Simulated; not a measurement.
# Band structure of Cs₃Pb₂Cl₇, by element

A slab with the composition Cs₃Pb₂Cl₇, 11.6 Å thick, with a = 5.605 Å in the plane. Calculated with the PBE functional and spin–orbit coupling (a plane-wave cutoff of 300 eV and 6 × 6 × 1 k-points). The size of the dots shows how much of each state lies on each element, as shares of the weight projected on atoms.

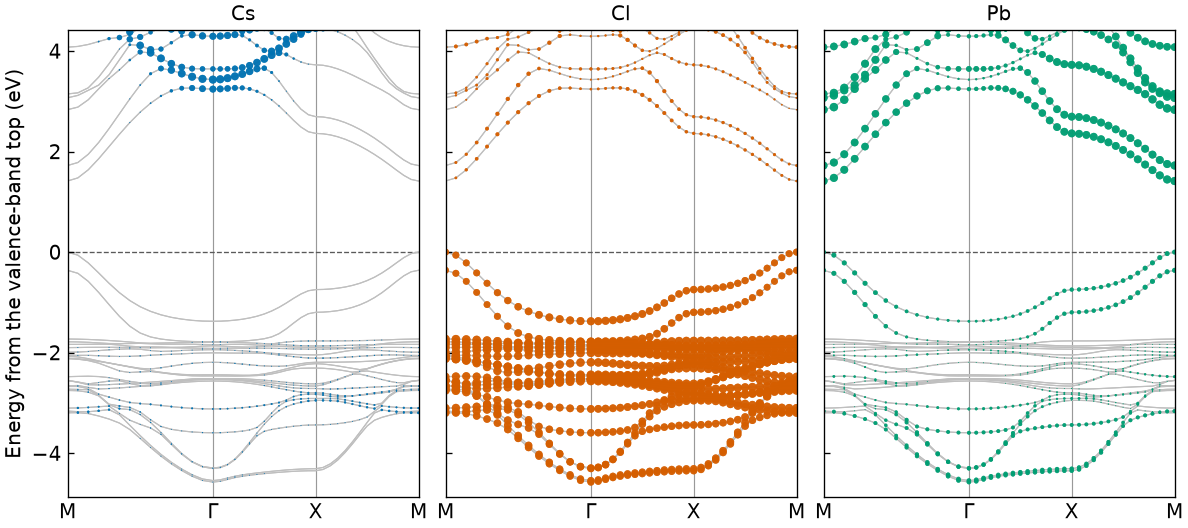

At the valence-band top, at M, 69 % of the weight lies on Cl and 31 % on Pb. At the conduction-band bottom, at M, 92 % of the weight lies on Pb and 8 % on Cl. Both band edges lie at M on this path. The smallest gap on the path, 1.41 eV, is a vertical one to within 0.01 eV. PBE as a rule gives too small a gap, so the measured one is probably larger.

The run (SCF, fields at the nuclei and bands, PBE, spin-orbit, Cs3Pb2Cl7, 12 atoms, k-mesh 6×6×1, cutoff 300 eV) took 5.4 min on 4 threads of Intel Xeon at 2.70GHz, shared host.
